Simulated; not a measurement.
# Image charges in a defect calculation: H_Cl in LiCl

H on a Cl site (H_Cl) in LiCl (Fm3̄m), in a supercell of 54 atoms, by PBEsol. The same total energies are turned into formation energies twice: with the image charges screened by the host's static dielectric constant, and with the electronic dielectric constant.

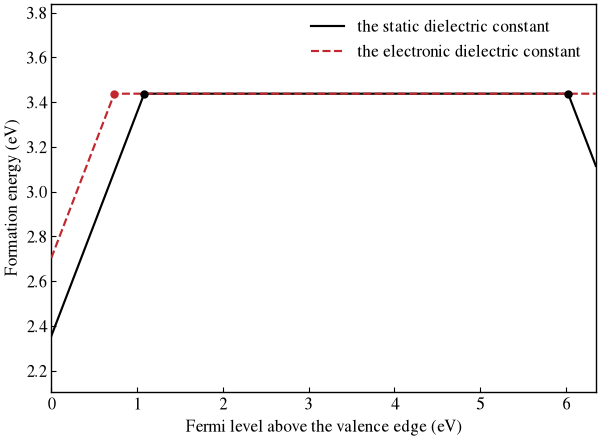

```
charge state  static dielectric constant (eV)  the electronic dielectric constant (eV)  difference (eV)
          +1                             2.35                                     2.70             0.35
           0                             3.44                                     3.44             0.00
          −1                             9.46                                     9.81             0.35
```

The ions were relaxed, so their share of the screening is missing; the state +1 shifts up by 0.35 eV, while the neutral one stays. The lowest states through the gap then read +1 → 0 in place of +1 → 0 → −1. Energies are for the Fermi level at the valence edge, with pure elements as references.

Wall times in the study that this comes from, which may hold more runs than are used here, all on 4 threads of Arm Neoverse V1, shared host:

| run | level | formula | atoms | charge | k-mesh | cutoff | runs | wall time |
| --- | --- | --- | --- | --- | --- | --- | --- | --- |
| relaxation of atoms | PBEsol, spin-polarised | Li27HCl26 | 54 | -1 | 1×1×1 | 420 eV | 1 | 4.3 min |
| relaxation of atoms | PBEsol | Li27HCl26 | 54 | 0 | 1×1×1 | 420 eV | 1 | 28 s |
| relaxation of atoms | PBEsol, spin-polarised | Li27HCl26 | 54 | +1 | 1×1×1 | 420 eV | 1 | 81 s |
| SCF and bands | PBEsol | LiCl | 2 | 0 | 3×3×3 | 420 eV | 1 | 0.81 s |
| SCF and fields at the nuclei, from a saved state | PBEsol, spin-polarised | Li27HCl26 | 54 | -1 | 2×2×2 | 420 eV | 1 | 1.9 min |
| SCF, from a saved state | PBEsol | Li27HCl26 | 54 | 0 | 2×2×2 | 420 eV | 3 | 47 to 61 s each |
| SCF and fields at the nuclei, from a saved state | PBEsol, spin-polarised | Li27HCl26 | 54 | +1 | 2×2×2 | 420 eV | 1 | 2 min |
| SCF and bands | PBEsol | LiCl | 2 | 0 | 6×6×6 | 420 eV | 1 | 0.86 s |
| place-levels (post-processing) | PBEsol | Li27HCl26 | 54 | 0 | – | – | 1 | 0.37 s |
| place-levels (post-processing) (altered settings) | PBEsol | Li27HCl26 | 54 | 0 | – | – | 1 | 0.37 s |

Each time is that of one step. Some steps read the files of earlier runs, which need not all be listed here.
